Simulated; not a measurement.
# Single-point calculation, with input and output: SrFeO3

The run: single-point calculation of SrFeO3 (5 atoms in the cell). Method and program: DFT PBEsol, scalar-relativistic, plane waves, PAW, spin-polarised.

The structure derives from a Materials Project entry. It belongs to a series of runs on one base structure; here: the database's cell and atoms. Figures and captions count atoms from 1; the log counts them from 0 in places.

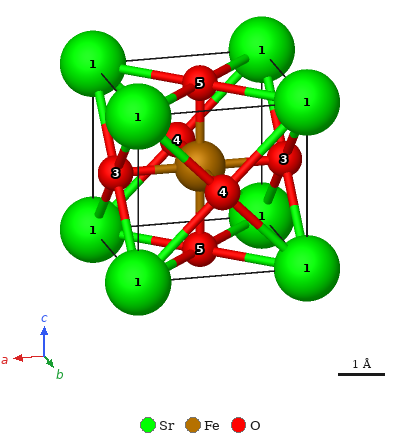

Figure 1. The input geometry (ball-and-stick view of the cell of the calculation, seen at an oblique angle; atoms are numbered from 1 in the order of the input). An atom can appear more than once, as a periodic image.

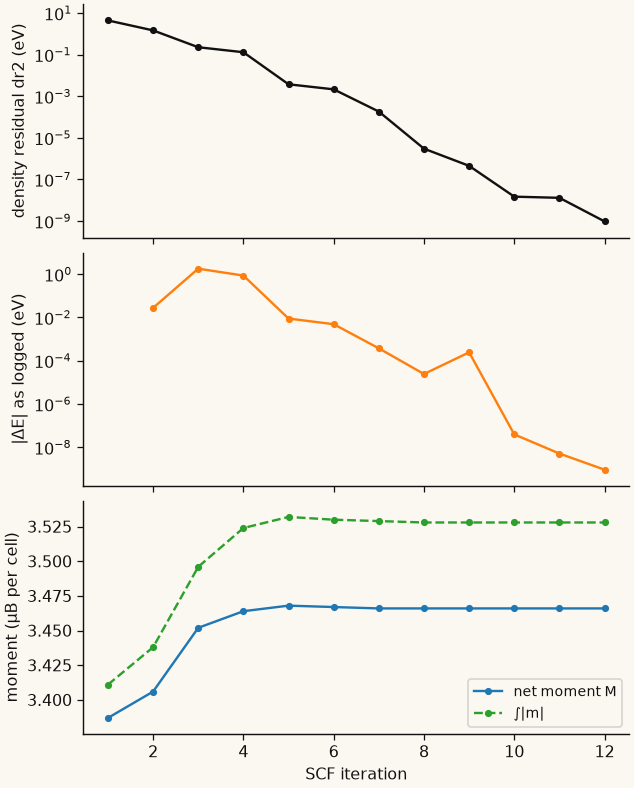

Figure 2. Convergence of the self-consistent field: density residual dr2, size of the energy change and magnetic moment against the SCF iteration. The residual falls at every step. The net moment stays at 3.5 μB per cell.

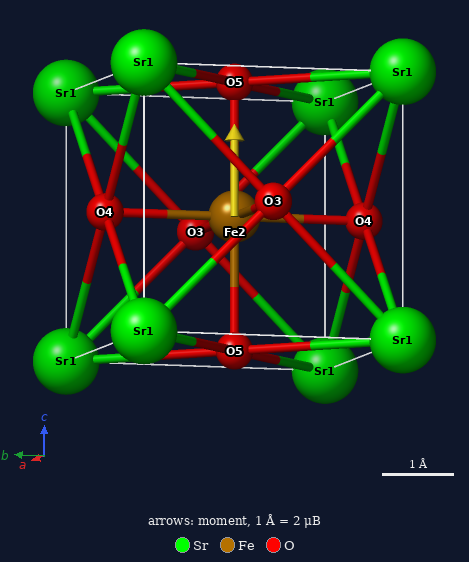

Figure 3. Magnetic moments of the sites as yellow arrows (ball-and-stick view of the cell of the calculation, seen at an oblique angle; atoms are numbered from 1 in the order of the input); small moments hardly show. The run is collinear, so the axis drawn is arbitrary. Site moments: Fe2 (2.66 μB); all 3 O atoms (0.16 μB). They are counted near the atoms and needn't add up to the moment of the cell.

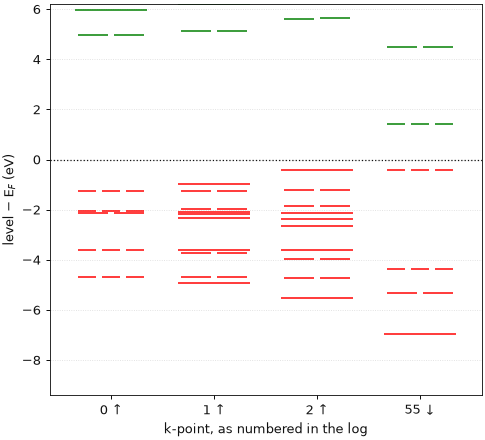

Figure 4. Kohn–Sham levels near the Fermi level (dotted) at the few k-points that the log prints; levels within 0.02 eV of each other stand side by side. The system is metallic on the full mesh.

These pictures come from the run below.

**Input**
```yaml
crystal:
  lattice:
    - [3.8288137933, 0.0, 0.0]
    - [0.0, 3.8288137933, 0.0]
    - [0.0, 0.0, 3.8288137933]
  atoms:
    - { symbol: Sr, position: [0.0, 0.0, 0.0] }
    - { symbol: Fe, position: [0.5, 0.5, 0.5], spin: 2.88 }
    - { symbol: O, position: [0.0, 0.5, 0.5], spin: 0.18 }
    - { symbol: O, position: [0.5, 0.0, 0.5], spin: 0.18 }
    - { symbol: O, position: [0.5, 0.5, 0.0], spin: 0.18 }
basis:
  ecutwfc: 420
kpoints:
  mp_grid: { grid: [10, 10, 10] }
hamiltonian:
  xc: pbesol
scf:
  occupations: { method: gaussian, width: 0.1 }
output:
  forces: true
  stress: true
  eigenvalues: true
  populations: true
magnetization:
  spin_polarized: true
```

Launch command:
```bash
dft run input.yaml --threads 2 --pin off --max-ram 5120MiB --backend cpu --events-out ev --progress --plain --runs-dir out
```

**Output**
```
Engine: dft, x86_64-unknown-linux-gnu
Pseudopotentials: kind: paw
Pseudopotential: Sr, paw, valence charge 10, recommended cutoff 420 eV (normal), Sr.paw
Pseudopotential: Fe, paw, valence charge 16, recommended cutoff 420 eV (normal), Fe.paw
Pseudopotential: O, paw, valence charge 6, recommended cutoff 420 eV (normal), O.paw
Functional definition: PBEsol
  exchange = pbesol_x
  correlation = pbesol_c
Crystal: 5 atoms, lattice volume = 56.130 Å³
Basis set: ecut = 420 eV, 1045 PW (Γ), exchange–correlation on 54×54×54 points (8 copies of the dense FFT grid, shifted against one another)
Bands: 29, of which v1, the nominal top of the filled ones, is band 22 counted from 1 (21 counted from 0)
Symmetry: 48 space group operations
Space group: Pm-3m (ITA 221), of the structure as read, at distance tolerance 3.8e-5 Å
Magnetic group: BNS 221.92 (UNI 1594), of the structure as read, at distance tolerance 3.8e-5 Å
k-points: 56 of 1000
Non-local potential: Sr, projectors of the file, l = 0: 3, l = 1: 2, l = 2: 2
Non-local potential: Fe, projectors of the file, l = 0: 3, l = 1: 2, l = 2: 3, l = 3: 1
Non-local potential: O, projectors of the file, l = 0: 2, l = 1: 2, l = 2: 1
PAW form: soft (Blöchl's): semilocal exchange-correlation on the pseudo side does not see the compensation charge
PAW frozen core: Sr, regenerated for the run's functional, and the local potential with it (the file was generated under x = pbe(κ = 0.804, μ = 0.2195149727645171), c = pbe(β = 0.06672455060314922))
PAW frozen core: Fe, regenerated for the run's functional, and the local potential with it (the file was generated under x = pbe(κ = 0.804, μ = 0.2195149727645171), c = pbe(β = 0.06672455060314922))
PAW frozen core: O, regenerated for the run's functional, and the local potential with it (the file was generated under x = pbe(κ = 0.804, μ = 0.2195149727645171), c = pbe(β = 0.06672455060314922))
PAW one-centre angular grid: Sr, 110 points (default); XC on 64 Gauss nodes
PAW one-centre angular grid: Fe, 590 points (default); XC on 64 Gauss nodes
PAW one-centre angular grid: O, 110 points (default); XC on 64 Gauss nodes
Initial density: superposition of atomic densities (chi_scale 0.1, normalization cell, long waves kept (reshape's long-wave potential 0.00 eV rms))
Starting moments: Σ|m| = 3.42 μB on 4 of 5 sites
Initial wavefunctions: pseudopotential atomic-orbital guess
Functional: x = pbesol(κ = 0.804, μ = 0.12345679012345678), c = pbesol(β = 0.046)
SCF iter   1: F=—  HF=-9623.788735 eV  |F-HF|=—  |Δ(HF+E_count)|=         —  Δρ=5.72e-2 (↑5.72e-2 ↓4.54e-2)  dr2=4.44e0  dr2_m=2.62e-1  M=3.387 μB ∫|m|=3.411 μB  β_m=0.30  ethr=3.10e-3  ⟨swp⟩=7.2  Hψ=16009  notcnv=0
Mixer restart at iter 1: flushing history
preconditioner: auto → Kerker (q_TF=auto, 2.620 Å⁻¹)  [metal: Δε(μ)=0.010 eV  Ē_g=12.385 eV  σ=0.100 eV  W_gap=0.06  n_scr=18 (ndim 8)  ℏωp=28.9 eV  f_vac=0.000  D(μ)=1.35/eV (n_scr^D=6)]
spin=Collinear: Kerker preconditioning applied to the charge; magnetization (m = ρ↑ − ρ↓) channel mixes plain (no charge-response kernel on spin).
SCF iter   2: F=—  HF=-9623.761205 eV  |F-HF|=—  |Δ(HF+E_count)|=   2.75e-2  Δρ=3.17e-2 (↑3.17e-2 ↓2.78e-2)  dr2=1.47e0  dr2_m=1.55e-1  M=3.406 μB ∫|m|=3.438 μB  β_m=0.46  ethr=3.10e-3  ⟨swp⟩=2.9  Hψ=6133  notcnv=0  defer=225
preconditioner: auto → Resta (q_TF=auto, 2.620 Å⁻¹)  ε∞=6.3  [insulator: Δε(μ)=0.166 eV  Ē_g=12.576 eV  σ=0.100 eV  W_gap=0.53  n_scr=18 (ndim 8)  ℏωp=28.9 eV  f_vac=0.000  D(μ)=0.84/eV (n_scr^D=6)  ε∞_Penn≈6.3]
spin=Collinear: Resta preconditioning applied to the charge; magnetization (m = ρ↑ − ρ↓) channel mixes plain (no charge-response kernel on spin).
SCF iter   3: F=—  HF=-9625.551811 eV  |F-HF|=—  |Δ(HF+E_count)|=    1.79e0  Δρ=1.41e-2 (↑1.41e-2 ↓1.26e-2)  dr2=2.28e-1  dr2_m=4.35e-2  M=3.452 μB ∫|m|=3.496 μB  β_m=0.67  ethr=3.10e-3  ⟨swp⟩=2.7  Hψ=5330  notcnv=0  defer=234
SCF iter   4: F=—  HF=-9626.411160 eV  |F-HF|=—  |Δ(HF+E_count)|=   8.59e-1  Δρ=1.05e-2 (↑5.93e-3 ↓1.05e-2)  dr2=1.31e-1  dr2_m=3.52e-3  M=3.464 μB ∫|m|=3.524 μB  β_m=0.63  ethr=5.19e-4  ⟨swp⟩=2.5  Hψ=6100  notcnv=0  defer=228
SCF iter   5: F=—  HF=-9626.402290 eV  |F-HF|=—  |Δ(HF+E_count)|=   8.87e-3  Δρ=2.33e-3 (↑2.33e-3 ↓1.95e-3)  dr2=3.76e-3  dr2_m=3.48e-4  M=3.468 μB ∫|m|=3.532 μB  β_m=0.81  ethr=2.98e-4  ⟨swp⟩=2.2  Hψ=5702  notcnv=0  defer=231
SCF iter   6: F=—  HF=-9626.407151 eV  |F-HF|=—  |Δ(HF+E_count)|=   4.86e-3  Δρ=1.64e-3 (↑6.87e-4 ↓1.64e-3)  dr2=2.15e-3  dr2_m=1.63e-4  M=3.467 μB ∫|m|=3.530 μB  β_m=0.91  ethr=8.54e-6  ⟨swp⟩=2.1  Hψ=5762  notcnv=0  defer=228
SCF iter   7: F=—  HF=-9626.407523 eV  |F-HF|=—  |Δ(HF+E_count)|=   3.72e-4  Δρ=4.37e-4 (↑2.13e-4 ↓4.37e-4)  dr2=1.83e-4  dr2_m=1.09e-5  M=3.466 μB ∫|m|=3.529 μB  β_m=0.95  ethr=4.89e-6  ⟨swp⟩=1.7  Hψ=4011  notcnv=0  defer=228
SCF iter   8: F=—  HF=-9626.407547 eV  |F-HF|=—  |Δ(HF+E_count)|=   2.42e-5  Δρ=4.75e-5 (↑4.75e-5 ↓4.45e-5)  dr2=3.01e-6  dr2_m=1.77e-8  M=3.466 μB ∫|m|=3.528 μB  β_m=0.98  ethr=4.16e-7  ⟨swp⟩=2.1  Hψ=5625  notcnv=0  defer=229
SCF iter   9: F=—  HF=-9626.407790 eV  |F-HF|=—  |Δ(HF+E_count)|=   2.43e-4  Δρ=2.01e-5 (↑9.61e-6 ↓2.01e-5)  dr2=4.49e-7  dr2_m=2.44e-8  M=3.466 μB ∫|m|=3.528 μB  β_m=0.99  ethr=6.85e-9  ⟨swp⟩=2.0  Hψ=5732  notcnv=0  defer=229
SCF iter  10: F=—  HF=-9626.407790 eV  |F-HF|=—  |Δ(HF+E_count)|=   3.92e-8  Δρ=3.28e-6 (↑3.28e-6 ↓2.26e-6)  dr2=1.48e-8  dr2_m=9.46e-10  M=3.466 μB ∫|m|=3.528 μB  β_m=0.99  ethr=1.02e-9  ⟨swp⟩=2.1  Hψ=4646  notcnv=0  defer=229
iter 11 met the thresholds in force, and the SCF goes on: an eigenvalue changes by 0.58 meV, over its tolerance of 0.50 meV (output.eigenvalues, Limitations)
SCF iter  11: F=-9626.407790 eV  HF=-9626.407790 eV  |F-HF|=1.03e-8  |Δ(HF+E_count)|=   5.09e-9  Δρ=4.10e-6 (↑9.17e-7 ↓4.10e-6)  dr2=1.30e-8  dr2_m=1.52e-9  M=3.466 μB ∫|m|=3.528 μB  β_m=1.00  ethr=3.37e-11  ⟨swp⟩=8.5  Hψ=13362  notcnv=0
SCF iter  12: F=-9626.407790 eV  HF=-9626.407790 eV  |F-HF|=8.51e-10  |Δ(HF+E_count)|=  9.17e-10  Δρ=9.75e-7 (↑4.09e-7 ↓9.75e-7)  dr2=9.53e-10  dr2_m=4.67e-11  M=3.466 μB ∫|m|=3.528 μB  ethr=2.96e-11  ⟨swp⟩=1.7  Hψ=7781  notcnv=0
SCF 1 converged in 12 iterations: F = -9626.407790 eV  dr2 = 9.53e-10
  greatest PAW one-centre occupation: 1.001 electrons in one spin orbital (limit 2), on the Fe atom at site 1 (counted from 0), in its partial waves of l = 1
the search or the solves at the SCF's close seem to have found levels that the self-consistency loop had missed (the run counts 1). By its estimate they hold under 1e-12 electrons; where the run keeps them, the occupations were computed again with them
SCF converged after 12 iterations
an eigenvalue changed by more than its tolerance at an iteration that met the thresholds in force, so the SCF went on 1 time: the last check found none over its tolerance
Magnetization: 3.4657 μB (23.7329 up, 20.2671 down)
Absolute magnetization: 3.5335 μB (∫|ρ↑−ρ↓|, with the PAW one-centre terms)
Spin contamination: 0.0493 ħ² per cell (⟨S²⟩ above its minimum at these occupations)
Per-site moments (μB) at R_I (Å): [(0.009925115829885136, 1.116794331321495), (2.6569761692800733, 0.789692844868125), (0.15810942892246263, 0.789692844868125), (0.15810942892246171, 0.789692844868125), (0.15810942892246196, 0.789692844868125)]
Free energy (F): -9626.407790 eV
Harris-Foulkes:  -9626.407790 eV  (|F-HF|=8.51e-10)
Internal energy: -9626.406548 eV  (E = F + TS)
E sigma→0 (E₀):  -9626.407169 eV
Entropy (-TS):   -0.001242 eV (-0.248 meV/atom)
Fermi energy:    10.893464 eV
--- Per-component energies (eV) ---
  E_band       = -355.293741
  E_kinetic    = 1111.901419
  E_local      = -4343.473666  (includes V_loc(G=0)·N_el)
  E_nonlocal   = 566.190649
  E_hartree    = 1669.914427
  E_xc         = -507.329848
  E_vxc        = -593.512618  (∫ρ·V_xc dr)
  E_paw        = -4431.029619  (= ΣΔE_a)
  E_vpaw       = -436.238513  (= ΣTr[D̂ρ^β])
  E_aug_tail   = 0.008559  (compensation charges beyond the density's cutoff)
  E_ewald      = -3693.007883
  E_core_change = 0.419413  (= ΣΔE_core)
  E_smearing   = -0.001242  (= −TS)
  E_closure    = 0.000000  (closes the sum)
  Σ components = -9626.407790   (vs F -9626.407790, Δ=0.00e0)
--- Forces (eV/Å), atoms counted from 1 ---
  atom   1  Sr    -0.00000000     0.00000000    -0.00000000
  atom   2  Fe     0.00000000    -0.00000000     0.00000000
  atom   3  O      0.00000000     0.00000000    -0.00000000
  atom   4  O     -0.00000000    -0.00000000    -0.00000000
  atom   5  O      0.00000000    -0.00000000     0.00000000
  max |Σ_I F_I| component: 5.98e-29 eV/Å
--- Stress (GPa, compression-positive) ---
       -5.560204       0.000000      -0.000000
        0.000000      -5.560204      -0.000000
       -0.000000      -0.000000      -5.560204
  P = ⅓ Tr σ = -5.5602 GPa (-55.602 kbar)
--- Band table (eV; the first three rows and the last of 112) ---
  k-point 0 ↑: bands = ["-78.9431", "-45.0602", "-45.0602", "-45.0602", "-21.9309", "-7.8976", "-6.3618", "-6.3618", "-3.9793", "-3.9793", "-3.9793", "6.2183", "6.2183", "6.2183", "7.2893", "7.2893", "7.2893", "8.7532", "8.7532", "8.8597", "8.8597", "8.8597", "9.6271", "9.6271", "9.6271", "15.8489", "15.8489", "16.8486", "18.6154"]
  k-point 1 ↑: bands = ["-78.9431", "-45.0603", "-45.0601", "-45.0601", "-21.9277", "-7.8915", "-6.4032", "-6.3574", "-3.9719", "-3.9719", "-3.9118", "5.9509", "6.2052", "6.2052", "7.1829", "7.1829", "7.2919", "8.5774", "8.7361", "8.7827", "8.9310", "8.9310", "9.6345", "9.6345", "9.9219", "16.0251", "16.0370", "17.0916", "18.6303"]
  k-point 2 ↑: bands = ["-78.9431", "-45.0608", "-45.0601", "-45.0601", "-21.9193", "-7.8846", "-6.4862", "-6.3460", "-3.9527", "-3.9527", "-3.7511", "5.3707", "6.1771", "6.1771", "6.9381", "6.9381", "7.2987", "8.2269", "8.5301", "8.7617", "9.0517", "9.0517", "9.6894", "9.6894", "10.4802", "16.5164", "16.5261", "17.7610", "18.6704"]
  k-point 55 ↓: bands = ["-75.5595", "-41.7663", "-41.7663", "-41.7663", "-21.8349", "-6.2146", "-6.2146", "-6.2146", "-4.2902", "-4.2902", "-4.2902", "3.9515", "5.5893", "5.5893", "6.5147", "6.5147", "6.5147", "10.4778", "10.4778", "10.4778", "12.2949", "12.2949", "12.2949", "15.3792", "15.3792", "17.5920", "17.5920", "17.5920", "20.5985"]
--- Löwdin populations: 5 sites ---
  site symbol       q [e]    m [muB]
     0     Sr      8.2952     0.0132
     1     Fe     14.7483     2.7163
     2      O      6.8632     0.2378
     3      O      6.8632     0.2378
     4      O      6.8632     0.2378
  spilling = 0.008338 (of n_electrons = 44.000000)
```

**File populations.tsv**
```
# site	symbol	l	j	q_up	q_dn
# orbitals = lowdin
# n_electrons = 44.000000
# spilling = 0.008338
0	Sr	0_4S	-	0.982288	0.981982
0	Sr	0_5S	-	0.181505	0.170971
0	Sr	1_4P	-	2.990399	2.988083
1	Fe	0_3S	-	0.991230	0.991579
1	Fe	0_4S	-	0.245909	0.235189
1	Fe	1_3P	-	2.997189	2.997217
1	Fe	2_3D	-	4.497958	1.791993
2	O	0_2S	-	0.930206	0.906442
2	O	1_2P	-	2.620313	2.406249
3	O	0_2S	-	0.930206	0.906442
3	O	1_2P	-	2.620313	2.406249
4	O	0_2S	-	0.930206	0.906442
4	O	1_2P	-	2.620313	2.406249
```

**Results in brief**

```csv
quantity,value
outcome,converged
space group (tolerance 0.01 Å),Pm-3m (221)
electrons treated,44
free energy,−9626.4078 eV
Fermi energy,10.893 eV
gap on the k-point mesh,none (metallic)
net moment of the cell,3.47 μB
integrated absolute moment,3.53 μB
pressure,−5.56 GPa
largest force (length of the vector),under 0.001 eV/Å
hardware,"2 threads of Intel Xeon (Granite Rapids), 32 GiB of memory available, shared host"
wall time,5 s (CPU time 9.3 s)
peak memory,0.51 GiB
```

**Notes**

The cell is under a tension of 5.6 GPa at this level, so it is not at its equilibrium volume.
